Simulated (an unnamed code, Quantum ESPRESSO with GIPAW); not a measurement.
# LiHF2: NMR parameters from first principles

The task is to compute the NMR parameters of LiHF2 site by site.

Calculated with Quantum ESPRESSO with GIPAW 8.0dev (patched build); DFT, PBEsol, plane-wave PAW (pslibrary 1.0.0 recipes), scalar-relativistic, GIPAW; a patched development version of the program.

## (1) Set-up

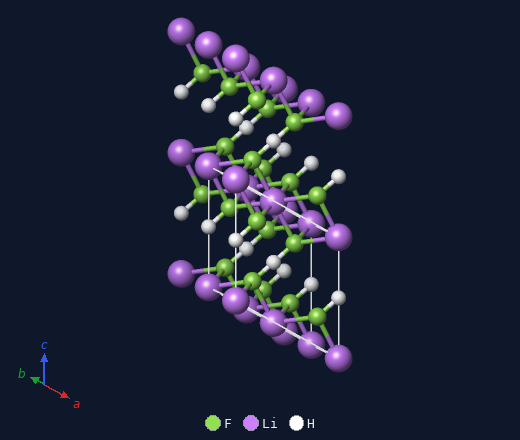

Start, viewed slightly off an axis; fluorine green, lithium purple, hydrogen white. 1×2×2 cells are drawn. This picture shows the conventional cell, with its axes. Some periodic images of atoms are drawn too.

Coordinates:

```cif
data_structure
_symmetry_space_group_name_H-M 'P 1'
_symmetry_Int_Tables_number 1
_cell_length_a 2.9742
_cell_length_b 2.9742
_cell_length_c 4.9029
_cell_angle_alpha 116.197
_cell_angle_beta 116.197
_cell_angle_gamma 62.139
_cell_volume 32.86
loop_
_atom_site_label
_atom_site_type_symbol
_atom_site_fract_x
_atom_site_fract_y
_atom_site_fract_z
_atom_site_occupancy
F1 F 0.79418 0.79418 0.24632 1
F2 F 0.20582 0.20582 0.75368 1
Li3 Li 0.00000 0.00000 0.00000 1
H4 H 0.00000 0.00000 0.50000 1
```

The cell is a computed entry of the Materials Project; it need not be the form that is stable at ambient conditions.

This structure had its atoms relaxed beforehand (DFT, PBEsol, plane-wave PAW, default files (PAW set soft_2), scalar-relativistic, the unnamed code), starting from the database entry, since shieldings follow bond lengths closely.

## (2) Ground state

GIPAW is a response on top of the ground state, so the wavefunctions come first. Their errors pass straight into the induced current, hence the tight threshold. No empty states are asked for: the response is solved without them. The mesh has a spacing of 0.42 Å⁻¹ at most. The PAW files were made with ld1.x from the pslibrary 1.0.0 recipes, with GIPAW reconstruction switched on (the recipe of F slightly mended, as the packaged one fails to give a sound file).

File run_scf.py:

```python
from ase import Atoms
from ase.calculators.espresso import Espresso, EspressoProfile

atoms = Atoms(
    ['F', 'F', 'Li', 'H'],
    cell=[
        [2.54749600, -1.53489900, 0.00000000],
        [2.54749600, 1.53489900, 0.00000000],
        [-2.52694400, 0.00000000, 4.20152000],
    ],
    scaled_positions=[
        [0.79417970, 0.79417970, 0.24631572],
        [0.20582030, 0.20582030, 0.75368428],
        [-0.00000000, -0.00000000, -0.00000000],
        [0.00000000, 0.00000000, 0.50000000],
    ],
    pbc=True,
)
atoms.calc = Espresso(
    profile=EspressoProfile(command='mpirun -np 4 pw.x -nk 4', pseudo_dir='./'),
    pseudopotentials={
        'F': 'F.pbesol-n-kjpaw_psl.1.0.0-gipaw.UPF',
        'Li': 'Li.pbesol-sl-kjpaw_psl.1.0.0-gipaw.UPF',
        'H': 'H.pbesol-kjpaw_psl.1.0.0-gipaw.UPF',
    },
    input_data={
        'control': {'calculation': 'scf', 'prefix': 'x', 'outdir': './tmp/'},
        'system': {'ecutwfc': 55, 'ecutrho': 330, 'nbnd': 9},
        'electrons': {'conv_thr': 1.0e-10, 'mixing_beta': 0.7, 'electron_maxstep': 100},
    },
    kpts=(6, 6, 4),
    koffset=(0, 0, 0),
)
print('energy', atoms.get_potential_energy(), 'eV')
```

ASE writes espresso.pwi from it and starts pw.x, whose log goes to espresso.pwo.

File espresso.pwi:

```
&CONTROL
   calculation      = 'scf'
   outdir           = './tmp/'
   prefix           = 'x'
   pseudo_dir       = './'
/
&SYSTEM
   nbnd             = 9
   ecutwfc          = 55
   ecutrho          = 330
   ntyp             = 3
   nat              = 4
   ibrav            = 0
/
&ELECTRONS
   electron_maxstep = 100
   conv_thr         = 1e-10
   mixing_beta      = 0.7
/
&IONS
/
&CELL
/
&FCP
/
&RISM
/
ATOMIC_SPECIES
F 18.998403163 F.pbesol-n-kjpaw_psl.1.0.0-gipaw.UPF
Li 6.94 Li.pbesol-sl-kjpaw_psl.1.0.0-gipaw.UPF
H 1.008 H.pbesol-kjpaw_psl.1.0.0-gipaw.UPF

K_POINTS automatic
6 6 4  0 0 0

CELL_PARAMETERS angstrom
2.54749600000000 -1.53489900000000 0.00000000000000
2.54749600000000 1.53489900000000 0.00000000000000
-2.52694400000000 0.00000000000000 4.20152000000000

ATOMIC_POSITIONS angstrom
F 3.4239131873 -0.0000000000 1.0349004239  
F -0.8558651873 -0.0000000000 3.1666195761  
Li 0.0000000000 0.0000000000 0.0000000000  
H -1.2634720000 0.0000000000 2.1007600000
```

On the command line:

```sh
$ python run_scf.py
```

Output:

```text
Warning: card &CELL ignored
Warning: card &FCP ignored
Warning: card &RISM ignored

     using ibrav=0 with symmetry is DISCOURAGED, use correct ibrav instead

     bravais-lattice index     =            0
     lattice parameter (alat)  =       5.6204  a.u.
     unit-cell volume          =     221.7310 (a.u.)^3
     number of atoms/cell      =            4
     number of atomic types    =            3
     number of electrons       =        18.00
     number of Kohn-Sham states=            9
     kinetic-energy cutoff     =      55.0000  Ry
     charge density cutoff     =     330.0000  Ry
     scf convergence threshold =      1.0E-10
     mixing beta               =       0.7000
     number of iterations used =            8  plain     mixing
     Exchange-correlation= SLA-PW-PSX-PSC
                           (   1   4  10   8   0   0   0)
[...]
F                 7.00    18.99840     F ( 1.00)
     Li                3.00     6.94000     Li( 1.00)
     H                 1.00     1.00800     H ( 1.00)

      4 Sym. Ops., with inversion, found
[...]
number of k points=    47
[...]
Dense  grid:    22453 G-vectors     FFT dimensions: (  36,  36,  54)

     Smooth grid:    12199 G-vectors     FFT dimensions: (  27,  27,  45)

     Check: negative core charge=   -0.000003

     Initial potential from superposition of free atoms

     starting charge      17.9952, renormalised to      18.0000
     Starting wfcs are   14 randomized atomic wfcs

     Self-consistent Calculation

     iteration #  1     ecut=    55.00 Ry     beta= 0.70
     Davidson diagonalization with overlap
     ethr =  1.00E-02,  avg # of iterations =  2.0

     total energy              =    -133.86713310 Ry
     estimated scf accuracy    <       0.25064512 Ry

     iteration #  2     ecut=    55.00 Ry     beta= 0.70
     Davidson diagonalization with overlap
     ethr =  1.39E-03,  avg # of iterations =  3.0

     total energy              =    -133.94567561 Ry
     estimated scf accuracy    <       0.15808041 Ry

     iteration #  3     ecut=    55.00 Ry     beta= 0.70
     Davidson diagonalization with overlap
     ethr =  8.78E-04,  avg # of iterations =  2.0

     total energy              =    -133.97612581 Ry
     estimated scf accuracy    <       0.00128796 Ry

[...]
total energy              =    -133.97733772 Ry
[...]
iteration #  9     ecut=    55.00 Ry     beta= 0.70
     Davidson diagonalization with overlap
     ethr =  2.54E-10,  avg # of iterations =  2.4

     total energy              =    -133.97733773 Ry
     estimated scf accuracy    <          6.1E-09 Ry

     iteration # 10     ecut=    55.00 Ry     beta= 0.70
     Davidson diagonalization with overlap
     ethr =  3.41E-11,  avg # of iterations =  2.9

     End of self-consistent calculation
     [one-electron energies left out]

!    total energy              =    -133.97733773 Ry
     total all-electron energy =      -414.833415 Ry
     estimated scf accuracy    <          7.0E-12 Ry

     The total energy is the sum of the following terms:
     one-electron contribution =     -57.02980374 Ry
     hartree contribution      =      36.55567552 Ry
     xc contribution           =     -23.23152399 Ry
     ewald contribution        =     -68.93237920 Ry
     one-center paw contrib.   =     -21.33930633 Ry

     convergence has been achieved in  10 iterations
[...]
JOB DONE.
```

It converged in 10 cycles to an estimated accuracy of 7e-12 Ry, on 47 irreducible k-points.

## (3) Magnetic response

The job finds the current that a weak uniform field induces (applied as a long wave, q_gipaw) and the field that this current makes at each nucleus. On atoms with p or d valence electrons much of the paramagnetic part arises close to the nucleus, where the PAW partial waves rebuild the true states. pawproj makes the reconstruction use the PAW data sets' own projectors.

File nmr.in:

```
&inputgipaw
  job = 'nmr'
  prefix = 'x'
  tmp_dir = './tmp/'
  restart_mode = 'from_scratch'
  verbosity = 'low'
  q_gipaw = 0.01
  spline_ps = .true.
  conv_threshold = 1.0d-14
  use_nmr_macroscopic_shape = .false.
  pawproj(1) = .true.
  pawproj(2) = .true.
  pawproj(3) = .true.
/
```

On the command line:

```sh
$ mpirun -np 4 gipaw.x -in nmr.in > nmr.out
```

Output:

```text
[banner, memory and clock lines left out]
[a note of our patched build left out]

     Parallelizing q-star over 1 images

     IMPORTANT: XC functional enforced from input :
     Exchange-correlation= PBESOL
                           (   1   4  10   8   0   0   0)
     Any further DFT definition will be discarded
     Please, verify this is what you really want

     Check: negative core charge=   -0.000003
[...]
projs nearly linearly dependent: l=0  n1,n2= 1, 2  s=  0.99970544
[...]
alpha_pv=     79.8396 eV

     spline_ps is .false., expect some extrapolation errors

     q-space interpolation up to    66.00 Rydberg

     GIPAW job: nmr
     NMR macroscopic correction: no
[...]
Computing the magnetic susceptibility     isolve=0    ethr=  0.1000E-13
     Starting from scratch
     k-point #    1 of    47      pool #  1
[...]
End of magnetic susceptibility calculation

     f-sum rule (1st term):
           -14.1532          0.0000         -0.0125
             0.0000        -14.1421          0.0000
            -0.0124          0.0000        -14.1797

     f-sum rule (2nd term):
            -0.7144          0.0000          0.0125
            -0.0000         -0.7255          0.0000
             0.0125         -0.0000         -0.6877

     f-sum rule (should be   -14.8625):
           -14.8675          0.0000          0.0001
            -0.0000        -14.8675          0.0000
             0.0001         -0.0000        -14.8674

[... susceptibilities left out ...]
     Contributions to the NMR chemical shifts: -------------------------------

     Macroscopic shape contribution in ppm:                    0.00
             0.0000          0.0000          0.0000
             0.0000          0.0000          0.0000
             0.0000          0.0000          0.0000

     Core contribution in ppm:

     Atom  1  F   pos: (  1.151219 -0.000000  0.347963)  core sigma:         305.83
     Atom  2  F   pos: ( -0.287767 -0.000000  1.064709)  core sigma:         305.83
     Atom  3  Li  pos: (  0.000000  0.000000  0.000000)  core sigma:           0.00
     Atom  4  H   pos: ( -0.424816  0.000000  0.706336)  core sigma:           0.00

     Bare contribution in ppm:

     Atom  1  F   pos: (  1.151219 -0.000000  0.347963)  bare sigma:          97.62
[...]
Atom  2  F   pos: ( -0.287767 -0.000000  1.064709)  bare sigma:          97.62
[...]
Atom  3  Li  pos: (  0.000000  0.000000  0.000000)  bare sigma:          12.67
[...]
Atom  4  H   pos: ( -0.424816  0.000000  0.706336)  bare sigma:           5.22
[...]
Diamagnetic contribution in ppm:

     Atom  1  F   pos: (  1.151219 -0.000000  0.347963)  dia sigma:          43.40
[...]
Atom  2  F   pos: ( -0.287767 -0.000000  1.064709)  dia sigma:          43.40
[...]
Atom  3  Li  pos: (  0.000000  0.000000  0.000000)  dia sigma:          70.29
[...]
Atom  4  H   pos: ( -0.424816  0.000000  0.706336)  dia sigma:           0.70
[...]
Paramagnetic contribution in ppm:

     Atom  1  F   pos: (  1.151219 -0.000000  0.347963)  para sigma:         184.61
[...]
Atom  2  F   pos: ( -0.287767 -0.000000  1.064709)  para sigma:         184.61
[...]
Atom  3  Li  pos: (  0.000000  0.000000  0.000000)  para sigma:          -1.44
[...]
Atom  4  H   pos: ( -0.424816  0.000000  0.706336)  para sigma:           0.00
[...]
Paramagnetic US occ-occ contribution in ppm:

     Atom  1  F   pos: (  1.151219 -0.000000  0.347963)  para_oo sigma:          -1.22
[...]
Atom  2  F   pos: ( -0.287767 -0.000000  1.064709)  para_oo sigma:          -1.22
[...]
Atom  3  Li  pos: (  0.000000  0.000000  0.000000)  para_oo sigma:          -0.01
[...]
Atom  4  H   pos: ( -0.424816  0.000000  0.706336)  para_oo sigma:           0.00
[...]
Paramagnetic US L_R Q_R contribution in ppm:

     Atom  1  F   pos: (  1.151219 -0.000000  0.347963)  para_lq sigma:        -299.87
[...]
Atom  2  F   pos: ( -0.287767 -0.000000  1.064709)  para_lq sigma:        -299.87
[...]
Atom  3  Li  pos: (  0.000000  0.000000  0.000000)  para_lq sigma:          -0.19
[...]
Atom  4  H   pos: ( -0.424816  0.000000  0.706336)  para_lq sigma:           0.00
[...]
Total NMR chemical shifts in ppm: ---------------------------------------
     (adopting the Simpson convention for anisotropy and asymmetry)-----------

     Atom  1  F   pos: (  1.151219 -0.000000  0.347963)  Total sigma:         330.37
           307.2176          0.0000         33.3133
             0.0000        294.9252          0.0000
            33.3198         -0.0000        388.9702

     F       1    anisotropy:    105.69    eta:    0.0062
[...]
Atom  2  F   pos: ( -0.287767 -0.000000  1.064709)  Total sigma:         330.37
[... its tensor is left out ...]
     Atom  3  Li  pos: (  0.000000  0.000000  0.000000)  Total sigma:          81.32
            82.9198          0.0000         -1.5668
            -0.0000         81.2703         -0.0000
            -1.2045         -0.0000         79.7561

     Li      3    anisotropy:      3.19    eta:    0.9576
[...]
Atom  4  H   pos: ( -0.424816  0.000000  0.706336)  Total sigma:           5.92
            -3.3866         -0.0000         14.9980
             0.0000         -9.6151          0.0000
            14.8362          0.0000         30.7677

     H       4    anisotropy:     45.67    eta:    0.0207
[...]
```

The f-sum rule is met to 0.0050 of 14.9 (0.03 %). Converged shieldings require that this miss be small, but a small miss does not prove them.

From the symmetric part of each tensor, with principal values σ11 ≤ σ22 ≤ σ33: σ_iso is their mean, the span is σ33 − σ11 and the skew 3(σ_iso − σ22)/span. (gipaw.x prints an anisotropy in another convention.)

```tsv
site	atom no.	atoms in cell	σ_iso (ppm)	span (ppm)	skew
F	1	2	330.4	105.9	0.99
Li	3	1	81.32	4.21	0.03
H	4	1	5.92	45.98	0.97
```

The macroscopic shape term is switched off. For a spherical sample the valence susceptibility of this run would add about 7 ppm to every site, a rough estimate, since the susceptibility converges slowly and lacks part of the PAW terms. Differences within the crystal don't depend on it, but shieldings of different compounds can't be compared to better than a few ppm without it.

In this run the largest span is that of F (site symmetry m), with principal values 294.9, 295.4 and 400.8 ppm. On F the most shielded direction lies along its short bond to H: a field along the bond can't mix the bonding orbital with those across it, so the paramagnetic term is smallest there.

How the isotropic values are made up (ppm). The core part is that of the free atom's core; bare is the current of the smooth valence states; the last two are what the PAW spheres add to the diamagnetic and the paramagnetic current:

```tsv
site	core	bare	reconstruction, dia	reconstruction, para
F	305.8	97.6	43.4	-116.5
Li	0.0	12.7	70.3	-1.6
H	0.0	5.2	0.7	0.0
```

## (4) Electric field gradients

7Li and 2H have a quadrupole moment, which couples to the field gradient and broadens the lines. The gradient is a property of the ground-state density and needs no response; it is taken from a second code that counts the whole PAW charge. C_Q = eQV_zz/h, with Q = -0.0401 barn for 7Li, 0.00285783 barn for 2H.

This step: DFT, PBEsol, plane-wave PAW, default files (PAW set soft_2), scalar-relativistic, field gradients (unnamed code), on the same atoms.

File input.yaml:

```yaml
crystal:
  lattice:
    - [2.547496, -1.534899, 0.0]
    - [2.547496, 1.534899, 0.0]
    - [-2.526944, 0.0, 4.20152]
  atoms:
    - { symbol: F, position: [0.7941796957, 0.7941796957, 0.2463157201] }
    - { symbol: F, position: [0.2058203043, 0.2058203043, 0.7536842799] }
    - { symbol: Li, position: [0.0, 0.0, 0.0] }
    - { symbol: H, position: [0.0, 0.0, 0.5] }
kpoints:
  mp_grid: { grid: [7, 7, 4] }
scf:
  occupations: { method: fixed }
hamiltonian:
  xc: pbesol
output:
  forces: false
  stress: false
  efg: { quadrupole_moments_barn: { Li: -0.0401, H: 0.00285783 } }
  write_density: true
  write_potential: true
  elf: true
  volumetric_format: npy
```

On the command line:

```sh
$ dft run input.yaml --threads 4 --pin off --max-ram 8192MiB --backend cpu --events-out ev --progress --plain --runs-dir out
```

Output:

```text
[... set-up, SCF cycles and energies left out ...]
--- PAW observables at the nuclei: V_zz in 10²¹ V/m², potentials from the cell's mean, atoms counted from 1 ---
  atom   1  F  V_zz =   +10.034666   η = 0.0107   by run symmetry: allowed
  atom   2  F  V_zz =   +10.034666   η = 0.0107   by run symmetry: allowed
  atom   3  Li V_zz =    -0.062653   η = 0.4860   by run symmetry: allowed   C_q = +0.0607 MHz
  atom   4  H  V_zz =    +1.017047   η = 0.0483   by run symmetry: allowed   C_q = +0.0703 MHz
--- Band table (eV; the first three rows and the last of 60) ---
  k-point 0: bands = ["-40.8671", "-21.8542", "-20.3171", "-6.4283", "-1.3402", "-1.3021", "-1.2807", "-1.2295", "-1.0836", "7.3738", "11.7631", "16.6663", "17.9405"]
  k-point 1: bands = ["-40.8669", "-21.7421", "-20.4775", "-5.9804", "-1.8216", "-1.4768", "-1.3888", "-1.1602", "-1.0545", "7.9575", "11.4855", "16.4226", "17.9847"]
  k-point 2: bands = ["-40.8667", "-21.5945", "-20.6725", "-5.3726", "-2.6114", "-1.5616", "-1.4383", "-1.1180", "-0.9688", "8.5300", "11.3383", "15.8483", "18.0480"]
  k-point 59: bands = ["-40.8383", "-21.4661", "-20.2630", "-5.8193", "-3.1532", "-2.5347", "-2.0720", "-1.7895", "-1.4251", "11.5603", "13.6706", "15.1684", "16.1034"]

[the lines on potentials at the nuclei are left out]
```

The job ended after 0.54 s (4 threads; peak memory 0.38 GiB; 1.4 s of CPU time).

The same from gipaw.x, job efg, which warns that it leaves out the neighbours' augmentation charge. V_zz in 10²¹ V/m²:

```tsv
site	unnamed code	gipaw.x	η_Q, first	η_Q, second
F	10.035	10.215	0.01	0.00
Li	-0.063	-0.384	0.49	0.14
H	1.017	4.810	0.05	0.06
```

Among gradients over 0.05 the ratio is farthest from one on Li, by 513 %; the first column is used below.

Among nuclei of half-integer spin the second-order effect is largest for 7Li on Li (spin 3/2, C_Q 0.06 MHz): at 9.4 T it moves the centre of gravity of the MAS line by -0.0041 ppm from δ_iso, and by a quarter of that at twice the field, by δ_Q = −(3/40)(C_Q/ν0)²(1 + η²/3)[I(I+1) − 3/4]/[I²(2I−1)²] × 10⁶ ppm with ν0 = 155.6 MHz.

## (5) Sites, surroundings and shifts

Spectra are read against a reference compound, and shifts rise as shieldings fall. A slope other than one corrects for the functional's tendency to overstate or understate differences of shielding. For ¹H and ⁷Li, with little paramagnetic shielding, slope and scatter come mostly from geometry, vibration and the shape term.

Reference lines, from the same functional and files: 7Li: δ = (87.45 − σ), zero at aqueous Li+, fitted to 8 measured values, from Li2CO3, Li2O, Li2S, Li2Si2O5, LiBr, LiCl, LiF and LiPF6, with a scatter of 0.96 ppm r.m.s., with σ taken with the shape term of a sphere (7.0 ppm here); 1H: δ = (29.71 − σ) / 1.204, zero at TMS, fitted to 11 measured values, from Ca(BH4)2, Ca(OH)2, CsH2PO4, LiBH4, LiH, MgH2, NaH, NaOH and NH4H2PO4, with a scatter of 0.61 ppm r.m.s., with σ taken with the shape term of a sphere (7.0 ppm here). Kinds of site that fitted badly were split off after the misses were seen, so the scatter is that of the points kept.

Covalently bonded atoms count as neighbours within 1.18 times the sum of their radii. Otherwise a cation's neighbours lie within 1.2 times its shortest bond (1.3 for large cations, each anion's radius taken off where they differ), and an anion's are the cations that count it.

```tsv
site	atom no.	atoms in cell	surroundings	bonds (Å)	δ_iso (ppm)	C_Q (MHz)	η_Q
F	1	2	bound to H and 3 Li	1.14 to 2.05	-	-	-
Li	3	1	LiF6	1.97 to 2.05	-0.83	0.061	0.49
H	4	1	centred between two F	1.141	13.97	0.070	0.05
```

Simulated spectrum, 7Li fast MAS, 11.7 T (193.6 MHz), central transition to second order, lines broadened by 0.5 ppm; rigid lattice, with dipolar and J couplings and satellite transitions left out: a single narrow line at -0.83 ppm.

Simulated spectrum, 1H MAS at 40 kHz, 11.7 T (498.2 MHz), lines broadened by 0.5 ppm; rigid lattice, with dipolar and J couplings left out: a single narrow line at 13.97 ppm.

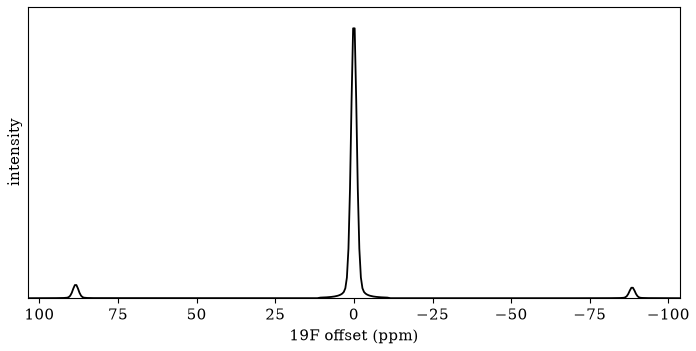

Simulated spectrum: 19F MAS at 25 kHz, 7.05 T (282.5 MHz), lines broadened by 2 ppm; the axis counts ppm from the isotropic position of F, as −Δσ; rigid lattice, with dipolar and J couplings left out. Lines over 1.5 % of the strongest (ppm: area): 88.5: 0.05, 0.0: 1.00, -88.5: 0.04. Spinning sidebands lie 88.5 ppm apart.

## (6) Outcome

| Quantity | Value |
| --- | --- |
| 7Li shift | -0.83 ppm |
| 7Li size of C_Q | 0.061 MHz |
| 1H shift | 13.97 ppm |
| 2H size of C_Q | 0.070 MHz |
| 19F shielding without shape term | 330.4 ppm |

In words: 7Li has one site (LiF6), with isotropic shift -0.83 ppm and C_Q 0.06 MHz. 1H has one site (centred between two F), with isotropic shift 13.97 ppm. No sound run at another cutoff or mesh is at hand, so convergence rests on the f-sum rule and on experience with these files. Hydrogen's values are less sure: spans of ¹H carry errors of some ppm on PAW files, the bulk susceptibility matters on its narrow scale, and it is treated as a fixed classical nucleus at 0 K. This build of gipaw.x prints that it is not audited and that its numbers are no references by themselves. It also reports spline_ps as false although the input sets it; why was not traced.

[Banner, clock, file and message-heading lines were taken out of the pw.x and gipaw.x logs.]

[Logs are printed without paths, hosts, clocks, repeated set-up lines and the standing remarks that a program may print on its own settings, such as how far it seeks lower states.]

[Hosts, paths, dates, database ids (printed as entryN), source tags and the programs' standing remarks are cut or masked in the printed files.]

[Where no reference line passes its bar on scatter, no shift is given, so a measured shift of this compound may stand uncompared.]
